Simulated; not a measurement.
# CuN+ (doublet): PBE, r2SCAN, PBE0, B3LYP, wB97M-V, B2PLYP, RPA-PBE over vertical gaps between states, def2-SVP

Aim: run CuN+ (doublet) with these functionals over vertical gaps between states, and hold them against the top wave-function level at the same points.

Computed with an electronic-structure code, Gaussian basis. Level: def2-SVP, all electrons in the functionals, frozen cores in the correlation of double hybrids and RPA.

The runs, in order: PBE, r2SCAN, PBE0, B3LYP, wB97M-V, B2PLYP, RPA-PBE, at charge 1, doublet; charge 1, quartet.

11 further runs of the same task are left out: 2 for a known fault of the program, 3 that didn't finish, 6 set aside as unsound or not needed.

## Step 1: What is computed

The geometry is a PBE0/def2-TZVP stationary point (not a proven minimum).

2 atoms, charge 1, spin multiplicity 2.

Atoms are counted from 1 here; the program's logs count them from 0.

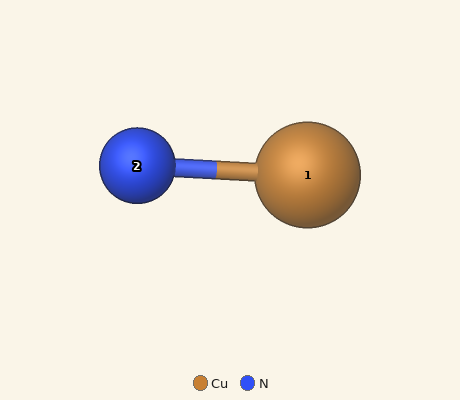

The structure; copper orange, nitrogen blue; atoms are numbered from 1 in the order of the file.

No dispersion term is added; wB97M-V holds VV10 nonlocal correlation. B3LYP takes the VWN-RPA correlation.

The geometry shown and the zero of energy belong to the point charge 1, doublet. The yardstick, UCCSD(T), and other wave-function levels (R restricted, U unrestricted, valence and pair active spaces) come from earlier runs.

## Step 2: PBE, charge 1, doublet

in.yaml reads:

```yaml
crystal:
  periodic: [false, false, false]
  atoms:
    - {symbol: Cu, position_ang: [0.000000, 0.000000, 0.000000]}
    - {symbol: N, position_ang: [0.000000, 0.000000, 1.828800]}
basis:
  gaussian: {orbitals: def2-SVP}
total_charge: 1
magnetization: {spin_polarized: true, initial_magnetization: 1}
hamiltonian: {xc: {name: PBE}}
output: {orbitals: {seedname: orbitals}}
```

On the command line:

```
> dft run in.yaml --threads 1 --pin off --events-out ev --progress --plain --max-ram 2393MiB
```

Log:

```text
Functional definition: PBE
  name "PBE"
  cite "Perdew, Burke & Ernzerhof, Phys. Rev. Lett. 77, 3865 (1996) doi:10.1103/PhysRevLett.77.3865"
  parent pbe
  parameter kappa = 0.804
  parameter beta = 0.06672455060314922
  exchange = pbe_x(kappa = kappa, mu = beta*pi^2/3)
  correlation = pbe_c(beta = beta)
556 factors; their error is unknown
mean field evaluation 1: about -46081.3682 eV, gradient 7.4e1 eV
mean field evaluation 2: about -45348.3621 eV, gradient 1.6e2 eV
mean field evaluation 4: about -46023.8351 eV, gradient 1.1e2 eV
mean field evaluation 8: about -46100.8543 eV, gradient 1.6e-1 eV
mean field evaluation 16: about -46101.3524 eV, gradient 7.9e-4 eV
mean field evaluation 32: about -46075.6754 eV, gradient 7.3e1 eV
mean field evaluation 64: about -46101.3444 eV, gradient 5.8e-1 eV
mean field evaluation 96: about -46101.3409 eV, gradient 2.3e-6 eV
mean field evaluation 128: about -46101.1745 eV, gradient 6.8e-6 eV
mean field evaluation 160: about -46100.8545 eV, gradient 2.1e-3 eV
mean field evaluation 192: about -46101.3409 eV, gradient 1.8e-6 eV
mean field evaluation 224: about -46101.1707 eV, gradient 2.8e-1 eV
mean field evaluation 256: about -46098.7617 eV, gradient 6.9e0 eV
mean field -46101.35236554 eV, -1694.1934508146 hartree, gradient 6.3e-6 eV, S^2 1.691750; 20 other end points of the search recorded, 0 dependent functions left out
reference -46101.35245396 eV, -1694.1934540640 hartree; 18, 17 occupied and 27, 28 virtual orbitals, 556 factors
Total energy: -46101.35245396 eV, -1694.1934540640 hartree
```

Run time: 18 s. Hardware: 1 thread of Arm Neoverse V2, shared host.

From the report: ⟨S²⟩ of the determinant 1.692 (pure doublet: 0.75). The determinant is far from a pure spin state, so its energy mixes those of several spin states (harmless only where they are near-degenerate, as at dissociation).

## Step 3: PBE, charge 1, quartet

Edit in.yaml of step 2 so:

```diff
@@ -8,3 +8,3 @@
 total_charge: 1
-magnetization: {spin_polarized: true, initial_magnetization: 1}
+magnetization: {spin_polarized: true, initial_magnetization: 3}
 hamiltonian: {xc: {name: PBE}}
```

Launched as before.

Log:

```text
Functional definition: PBE
  name "PBE"
  cite "Perdew, Burke & Ernzerhof, Phys. Rev. Lett. 77, 3865 (1996) doi:10.1103/PhysRevLett.77.3865"
  parent pbe
  parameter kappa = 0.804
  parameter beta = 0.06672455060314922
  exchange = pbe_x(kappa = kappa, mu = beta*pi^2/3)
  correlation = pbe_c(beta = beta)
556 factors; their error is unknown
mean field evaluation 1: about -46084.2305 eV, gradient 7.3e1 eV
mean field evaluation 2: about -45384.3897 eV, gradient 2.0e2 eV
mean field evaluation 4: about -46091.8422 eV, gradient 5.7e1 eV
mean field evaluation 8: about -46101.4690 eV, gradient 1.4e1 eV
mean field evaluation 16: about -46102.0539 eV, gradient 6.2e-3 eV
mean field -46102.05389401 eV, -1694.2192315105 hartree, gradient 1.3e-5 eV, S^2 3.758084; 0 other end points of the search recorded, 0 dependent functions left out
reference -46102.05399253 eV, -1694.2192351311 hartree; 19, 16 occupied and 26, 29 virtual orbitals, 556 factors
Total energy: -46102.05399253 eV, -1694.2192351311 hartree
```

Run time: 1.4 s. Hardware: 1 thread of Arm Neoverse V2, shared host.

From the report: ⟨S²⟩ of the determinant 3.758 (pure quartet: 3.75).

From charge 1, doublet: -67.7 kJ/mol.

## Step 4: r2SCAN, charge 1, doublet

in.yaml reads:

```yaml
crystal:
  periodic: [false, false, false]
  atoms:
    - {symbol: Cu, position_ang: [0.000000, 0.000000, 0.000000]}
    - {symbol: N, position_ang: [0.000000, 0.000000, 1.828800]}
basis:
  gaussian: {orbitals: def2-SVP}
total_charge: 1
magnetization: {spin_polarized: true, initial_magnetization: 1}
hamiltonian: {xc: {name: r2SCAN}}
output: {forces: true}
```

Launched as before.

Log:

```text
Functional definition: r2SCAN
  name "r2SCAN"
  cite "Furness, Kaplan, Ning, Perdew & Sun, J. Phys. Chem. Lett. 11, 8208 (2020) doi:10.1021/acs.jpclett.0c02405"
  cite "Furness, Kaplan, Ning, Perdew & Sun, J. Phys. Chem. Lett. 11, 9248 (2020) doi:10.1021/acs.jpclett.0c03077"
  parent r2scan
  parameter k0 = 0.174
  parameter k1 = 0.065
  parameter a1 = 4.9479
  exchange = r2scan_x(k0 = k0, k1 = k1, a1 = a1)
  correlation = r2scan_c
556 factors; their error is unknown
mean field evaluation 1: about -46089.0795 eV, gradient 7.3e1 eV
mean field evaluation 2: about -45353.3194 eV, gradient 1.6e2 eV
mean field evaluation 4: about -46041.1848 eV, gradient 1.1e2 eV
mean field evaluation 8: about -46107.9474 eV, gradient 3.0e0 eV
mean field evaluation 16: about -46108.8097 eV, gradient 9.4e-2 eV
mean field evaluation 32: about -46108.8122 eV, gradient 1.2e-5 eV
mean field evaluation 64: about -46108.8329 eV, gradient 3.1e-1 eV
mean field evaluation 96: about -46108.8122 eV, gradient 2.0e-5 eV
mean field evaluation 128: about -46108.6454 eV, gradient 1.7e-2 eV
mean field evaluation 160: about -46108.8122 eV, gradient 1.4e-3 eV
mean field evaluation 192: about -46108.6426 eV, gradient 5.0e-2 eV
mean field -46108.81217608 eV, -1694.4675937955 hartree, gradient 5.4e-7 eV, S^2 1.762988; 12 other end points of the search recorded, 0 dependent functions left out
the calculation of the forces begins
reference -46108.81223371 eV, -1694.4675959133 hartree; 18, 17 occupied and 27, 28 virtual orbitals, 556 factors
Total energy: -46108.81223371 eV, -1694.4675959133 hartree
Atom 0 at     0.000000     0.000000     0.000000 Å, force    -0.000000     0.000000     0.227756 eV/Å
Atom 1 at     0.000000     0.000000     1.828800 Å, force     0.000000    -0.000000    -0.227756 eV/Å
Dipole moment:    -0.000000    -0.000000    -0.525802 e Å
```

Wall time 30 s (1 thread of Arm Neoverse V2, shared host).

From the report: ⟨S²⟩ of the determinant 1.763 (pure doublet: 0.75). The determinant is far from a pure spin state, so its energy mixes those of several spin states (harmless only where they are near-degenerate, as at dissociation).

## Step 5: r2SCAN, charge 1, quartet

Edit in.yaml of step 4 so:

```diff
@@ -8,4 +8,3 @@
 total_charge: 1
-magnetization: {spin_polarized: true, initial_magnetization: 1}
+magnetization: {spin_polarized: true, initial_magnetization: 3}
 hamiltonian: {xc: {name: r2SCAN}}
-output: {forces: true}
```

Same command.

Log:

```text
Functional definition: r2SCAN
  name "r2SCAN"
  cite "Furness, Kaplan, Ning, Perdew & Sun, J. Phys. Chem. Lett. 11, 8208 (2020) doi:10.1021/acs.jpclett.0c02405"
  cite "Furness, Kaplan, Ning, Perdew & Sun, J. Phys. Chem. Lett. 11, 9248 (2020) doi:10.1021/acs.jpclett.0c03077"
  parent r2scan
  parameter k0 = 0.174
  parameter k1 = 0.065
  parameter a1 = 4.9479
  exchange = r2scan_x(k0 = k0, k1 = k1, a1 = a1)
  correlation = r2scan_c
556 factors; their error is unknown
mean field evaluation 1: about -46092.4300 eV, gradient 7.2e1 eV
mean field evaluation 2: about -45399.3953 eV, gradient 2.1e2 eV
mean field evaluation 4: about -46101.9675 eV, gradient 5.0e1 eV
mean field evaluation 8: about -46109.6642 eV, gradient 1.6e0 eV
mean field evaluation 16: about -46109.6460 eV, gradient 1.7e-3 eV
mean field -46109.64603430 eV, -1694.4982375199 hartree, gradient 5.9e-5 eV, S^2 3.764378; 0 other end points of the search recorded, 0 dependent functions left out
reference -46109.64608966 eV, -1694.4982395543 hartree; 19, 16 occupied and 26, 29 virtual orbitals, 556 factors
Total energy: -46109.64608966 eV, -1694.4982395543 hartree
```

Wall time 3 s (1 thread of Arm Neoverse V2, shared host).

From the report: ⟨S²⟩ of the determinant 3.764 (pure quartet: 3.75).

From charge 1, doublet: -80.5 kJ/mol.

## Step 6: PBE0, charge 1, doublet

Edit in.yaml of step 5 so:

```diff
@@ -8,3 +8,4 @@
 total_charge: 1
-magnetization: {spin_polarized: true, initial_magnetization: 3}
-hamiltonian: {xc: {name: r2SCAN}}
+magnetization: {spin_polarized: true, initial_magnetization: 1}
+hamiltonian: {xc: {name: PBE0}}
+output: {forces: true, orbitals: {seedname: orbitals}}
```

Same command.

Log:

```text
Functional definition: PBE0
  name "PBE0"
  cite "Adamo & Barone, J. Chem. Phys. 110, 6158 (1999) doi:10.1063/1.478522"
  cite "Perdew, Burke & Ernzerhof, Phys. Rev. Lett. 77, 3865 (1996) doi:10.1103/PhysRevLett.77.3865"
  parent pbe
  parameter a = 0.25
  parameter kappa = 0.804
  parameter beta = 0.06672455060314922
  exchange = (1 - a)*pbe_x(kappa = kappa, mu = beta*pi^2/3) + a*exact_x
  correlation = pbe_c(beta = beta)
486 factors; integrals over basis functions are off by at most 1.0e-3 eV
mean field evaluation 1: about -46083.7189 eV, gradient 7.1e1 eV
mean field evaluation 2: about -45345.1204 eV, gradient 1.9e2 eV
mean field evaluation 4: about -46086.7745 eV, gradient 6.4e1 eV
mean field evaluation 8: about -46093.7999 eV, gradient 4.5e1 eV
mean field evaluation 16: about -46101.4084 eV, gradient 1.4e0 eV
mean field evaluation 32: about -46101.4852 eV, gradient 1.1e-5 eV
mean field evaluation 64: about -46098.8677 eV, gradient 5.2e0 eV
mean field evaluation 96: about -46100.6825 eV, gradient 1.3e-4 eV
mean field evaluation 128: about -46100.6825 eV, gradient 1.3e-4 eV
mean field evaluation 160: about -46101.4117 eV, gradient 3.7e-1 eV
mean field evaluation 192: about -46100.6349 eV, gradient 5.7e-1 eV
mean field evaluation 224: about -46101.3957 eV, gradient 3.3e0 eV
mean field -46101.48522031 eV, -1694.1983331372 hartree, gradient 6.5e-9 eV, S^2 1.761750; 11 other end points of the search recorded, 0 dependent functions left out
the calculation of the forces begins
reference -46101.48529404 eV, -1694.1983358470 hartree; 18, 17 occupied and 27, 28 virtual orbitals, 486 factors
Total energy: -46101.48529404 eV, -1694.1983358470 hartree
Atom 0 at     0.000000     0.000000     0.000000 Å, force     0.000000     0.000000    -0.280488 eV/Å
Atom 1 at     0.000000     0.000000     1.828800 Å, force    -0.000000    -0.000000     0.280488 eV/Å
Dipole moment:    -0.000000    -0.000000    -0.484066 e Å
```

Wall time 17 s (1 thread of Arm Neoverse V2, shared host).

From the report: ⟨S²⟩ of the determinant 1.762 (pure doublet: 0.75). The determinant is far from a pure spin state, so its energy mixes those of several spin states (harmless only where they are near-degenerate, as at dissociation).

## Step 7: PBE0, charge 1, quartet

Edit in.yaml of step 6 so:

```diff
@@ -8,4 +8,4 @@
 total_charge: 1
-magnetization: {spin_polarized: true, initial_magnetization: 1}
+magnetization: {spin_polarized: true, initial_magnetization: 3}
 hamiltonian: {xc: {name: PBE0}}
-output: {forces: true, orbitals: {seedname: orbitals}}
+output: {orbitals: {seedname: orbitals}}
```

The command is unchanged.

Log:

```text
Functional definition: PBE0
  name "PBE0"
  cite "Adamo & Barone, J. Chem. Phys. 110, 6158 (1999) doi:10.1063/1.478522"
  cite "Perdew, Burke & Ernzerhof, Phys. Rev. Lett. 77, 3865 (1996) doi:10.1103/PhysRevLett.77.3865"
  parent pbe
  parameter a = 0.25
  parameter kappa = 0.804
  parameter beta = 0.06672455060314922
  exchange = (1 - a)*pbe_x(kappa = kappa, mu = beta*pi^2/3) + a*exact_x
  correlation = pbe_c(beta = beta)
486 factors; integrals over basis functions are off by at most 1.0e-3 eV
mean field evaluation 1: about -46086.8719 eV, gradient 7.0e1 eV
mean field evaluation 2: about -45482.8755 eV, gradient 2.7e2 eV
mean field evaluation 4: about -46100.7507 eV, gradient 1.8e1 eV
mean field evaluation 8: about -46102.3745 eV, gradient 2.4e-1 eV
mean field evaluation 16: about -46102.3749 eV, gradient 9.0e-5 eV
mean field -46102.37494485 eV, -1694.2310299111 hartree, gradient 4.9e-5 eV, S^2 3.761651; 0 other end points of the search recorded, 0 dependent functions left out
reference -46102.37501626 eV, -1694.2310325356 hartree; 19, 16 occupied and 26, 29 virtual orbitals, 486 factors
Total energy: -46102.37501626 eV, -1694.2310325356 hartree
```

Run time: 1.3 s. Hardware: 1 thread of Arm Neoverse V2, shared host.

From the report: ⟨S²⟩ of the determinant 3.762 (pure quartet: 3.75).

From charge 1, doublet: -85.8 kJ/mol.

## Step 8: B3LYP, charge 1, doublet

in.yaml reads:

```yaml
crystal:
  periodic: [false, false, false]
  atoms:
    - {symbol: Cu, position_ang: [0.000000, 0.000000, 0.000000]}
    - {symbol: N, position_ang: [0.000000, 0.000000, 1.828800]}
basis:
  gaussian: {orbitals: def2-SVP}
total_charge: 1
magnetization: {spin_polarized: true, initial_magnetization: 1}
hamiltonian: {xc: {name: B3LYP}}
```

The command is unchanged.

Log:

```text
Functional definition: B3LYP
  name "B3LYP"
  cite "Stephens, Devlin, Chabalowski & Frisch, J. Phys. Chem. 98, 11623 (1994) doi:10.1021/j100096a001"
  cite "Becke, Phys. Rev. A 38, 3098 (1988) doi:10.1103/PhysRevA.38.3098"
  cite "Lee, Yang & Parr, Phys. Rev. B 37, 785 (1988) doi:10.1103/PhysRevB.37.785"
  cite "Vosko, Wilk & Nusair, Can. J. Phys. 58, 1200 (1980) doi:10.1139/p80-159"
  parameter a0 = 0.2
  parameter ax = 0.72
  parameter ac = 0.81
  exchange = (1 - a0 - ax)*slater_x + ax*b88_x + a0*exact_x
  correlation = (1 - ac)*vwn_rpa_c + ac*lyp_c
486 factors; integrals over basis functions are off by at most 1.0e-3 eV
mean field evaluation 1: about -46093.1371 eV, gradient 7.2e1 eV
mean field evaluation 2: about -45345.5698 eV, gradient 1.7e2 eV
mean field evaluation 4: about -46082.2548 eV, gradient 8.3e1 eV
mean field evaluation 8: about -46110.3758 eV, gradient 2.5e-1 eV
mean field evaluation 16: about -46111.0204 eV, gradient 8.6e-2 eV
mean field evaluation 32: about -46072.5189 eV, gradient 7.6e1 eV
mean field evaluation 64: about -46110.3819 eV, gradient 9.0e-3 eV
mean field evaluation 96: about -46110.3819 eV, gradient 1.7e-4 eV
mean field evaluation 128: about -46111.0055 eV, gradient 1.8e-1 eV
mean field evaluation 160: about -46110.5468 eV, gradient 4.2e0 eV
mean field evaluation 192: about -46111.0205 eV, gradient 1.2e-1 eV
mean field -46111.02104499 eV, -1694.5487682307 hartree, gradient 2.0e-6 eV, S^2 1.740885; 14 other end points of the search recorded, 0 dependent functions left out
reference -46111.02134908 eV, -1694.5487794058 hartree; 18, 17 occupied and 27, 28 virtual orbitals, 486 factors
Total energy: -46111.02134908 eV, -1694.5487794058 hartree
```

Run time: 17 s. Hardware: 1 thread of Arm Neoverse V2, shared host.

From the report: ⟨S²⟩ of the determinant 1.741 (pure doublet: 0.75). The determinant is far from a pure spin state, so its energy mixes those of several spin states (harmless only where they are near-degenerate, as at dissociation).

## Step 9: B3LYP, charge 1, quartet

Edit in.yaml of step 8 so:

```diff
@@ -8,3 +8,3 @@
 total_charge: 1
-magnetization: {spin_polarized: true, initial_magnetization: 1}
+magnetization: {spin_polarized: true, initial_magnetization: 3}
 hamiltonian: {xc: {name: B3LYP}}
```

Same command.

Log:

```text
Functional definition: B3LYP
  name "B3LYP"
  cite "Stephens, Devlin, Chabalowski & Frisch, J. Phys. Chem. 98, 11623 (1994) doi:10.1021/j100096a001"
  cite "Becke, Phys. Rev. A 38, 3098 (1988) doi:10.1103/PhysRevA.38.3098"
  cite "Lee, Yang & Parr, Phys. Rev. B 37, 785 (1988) doi:10.1103/PhysRevB.37.785"
  cite "Vosko, Wilk & Nusair, Can. J. Phys. 58, 1200 (1980) doi:10.1139/p80-159"
  parameter a0 = 0.2
  parameter ax = 0.72
  parameter ac = 0.81
  exchange = (1 - a0 - ax)*slater_x + ax*b88_x + a0*exact_x
  correlation = (1 - ac)*vwn_rpa_c + ac*lyp_c
486 factors; integrals over basis functions are off by at most 1.0e-3 eV
mean field evaluation 1: about -46095.9243 eV, gradient 7.0e1 eV
mean field evaluation 2: about -45445.7202 eV, gradient 2.4e2 eV
mean field evaluation 4: about -46108.6380 eV, gradient 2.5e1 eV
mean field evaluation 8: about -46111.8175 eV, gradient 4.5e-1 eV
mean field evaluation 16: about -46111.8202 eV, gradient 2.2e-4 eV
mean field -46111.82019619 eV, -1694.5781364955 hartree, gradient 1.8e-5 eV, S^2 3.761647; 0 other end points of the search recorded, 0 dependent functions left out
reference -46111.82049269 eV, -1694.5781473918 hartree; 19, 16 occupied and 26, 29 virtual orbitals, 486 factors
Total energy: -46111.82049269 eV, -1694.5781473918 hartree
```

Wall time 1.5 s (1 thread of Arm Neoverse V2, shared host).

From the report: ⟨S²⟩ of the determinant 3.762 (pure quartet: 3.75).

From charge 1, doublet: -77.1 kJ/mol.

## Step 10: wB97M-V, charge 1, doublet

Edit in.yaml of step 9 so:

```diff
@@ -8,3 +8,4 @@
 total_charge: 1
-magnetization: {spin_polarized: true, initial_magnetization: 3}
-hamiltonian: {xc: {name: B3LYP}}
+magnetization: {spin_polarized: true, initial_magnetization: 1}
+hamiltonian: {xc: {name: wB97M-V}}
+output: {forces: true, orbitals: {seedname: orbitals}}
```

The command is unchanged.

Log:

```text
Functional definition: wB97M-V
  name "wB97M-V"
  cite "Mardirossian & Head-Gordon, J. Chem. Phys. 144, 214110 (2016) doi:10.1063/1.4952647"
  cite "Becke, J. Chem. Phys. 107, 8554 (1997) doi:10.1063/1.475007"
  cite "Vydrov & Van Voorhis, J. Chem. Phys. 133, 244103 (2010) doi:10.1063/1.3521275"
  # Of w^i u^j: cxij and so on, Table III.
  parameter omega = 0.3/bohr
  parameter cx = 0.15
  parameter cx01 = 1.007
  parameter cx10 = 0.259
  parameter css00 = 0.443
  parameter css04 = -1.437
  parameter css10 = -4.535
  parameter css20 = -3.390
  parameter css43 = 4.278
  parameter cos00 = 1.000
  parameter cos10 = 1.358
  parameter cos20 = 2.924
  parameter cos21 = -8.812
  parameter cos60 = -1.390
  parameter cos61 = 9.142
  parameter b = 6.0
  parameter c = 0.01
  gx(w, u) = 1 - cx + cx01*u + cx10*w
  gss(w, u) = css00 + css04*u^4 + css10*w + css20*w^2 + css43*w^4*u^3
  gos(w, u) = cos00 + cos10*w + (cos20 + cos21*u)*w^2 + (cos60 + cos61*u)*w^6
  exchange = spin_sum(e_x_unif_sr(omega)*gx(b97_w, b97_u_x)) + cx*exact_x_sr(omega) + exact_x_lr(omega)
  correlation = spin_sum(e_c_pw_mod_same_spin*gss(b97_w, b97_u_same))
      + integral(e_c_pw_mod_opposite_spin*gos(b97_w_opposite, b97_u_opposite)) + vv10(b, c)
486 factors; integrals over basis functions are off by at most 1.0e-3 eV
83 factors; integrals over basis functions are off by at most 1.3e-4 eV
mean field evaluation 1: about -46089.8198 eV, gradient 6.9e1 eV
mean field evaluation 2: about -45816.0869 eV, gradient 2.7e2 eV
mean field evaluation 4: about -46105.8846 eV, gradient 9.1e0 eV
mean field evaluation 8: about -46106.2820 eV, gradient 2.8e-1 eV
mean field evaluation 16: about -46106.2942 eV, gradient 1.1e-2 eV
mean field evaluation 32: about -46106.7106 eV, gradient 7.3e-2 eV
mean field evaluation 64: about -46078.4169 eV, gradient 3.0e1 eV
mean field evaluation 96: about -46104.5462 eV, gradient 2.8e0 eV
mean field evaluation 128: about -46106.7077 eV, gradient 1.1e-3 eV
mean field evaluation 160: about -46106.2942 eV, gradient 9.1e-6 eV
mean field evaluation 192: about -46106.5192 eV, gradient 1.3e0 eV
mean field evaluation 224: about -46106.2942 eV, gradient 4.1e-3 eV
mean field evaluation 256: about -46106.6999 eV, gradient 3.2e-1 eV
mean field -46106.71139872 eV, -1694.3903916516 hartree, gradient 8.0e-8 eV, S^2 1.705147; 15 other end points of the search recorded, 0 dependent functions left out
the calculation of the forces begins
reference -46106.71150892 eV, -1694.3903957011 hartree; 18, 17 occupied and 27, 28 virtual orbitals, 486 factors
Total energy: -46106.71150892 eV, -1694.3903957011 hartree
Atom 0 at     0.000000     0.000000     0.000000 Å, force    -0.000000     0.000000    -0.153602 eV/Å
Atom 1 at     0.000000     0.000000     1.828800 Å, force    -0.000000    -0.000000     0.153602 eV/Å
Dipole moment:    -0.000000     0.009566    -0.465637 e Å
```

It took 94 s on 1 thread of Arm Neoverse V2, shared host.

From the report: ⟨S²⟩ of the determinant 1.705 (pure doublet: 0.75). The determinant is far from a pure spin state, so its energy mixes those of several spin states (harmless only where they are near-degenerate, as at dissociation).

(Continued in part 2 of 2.)
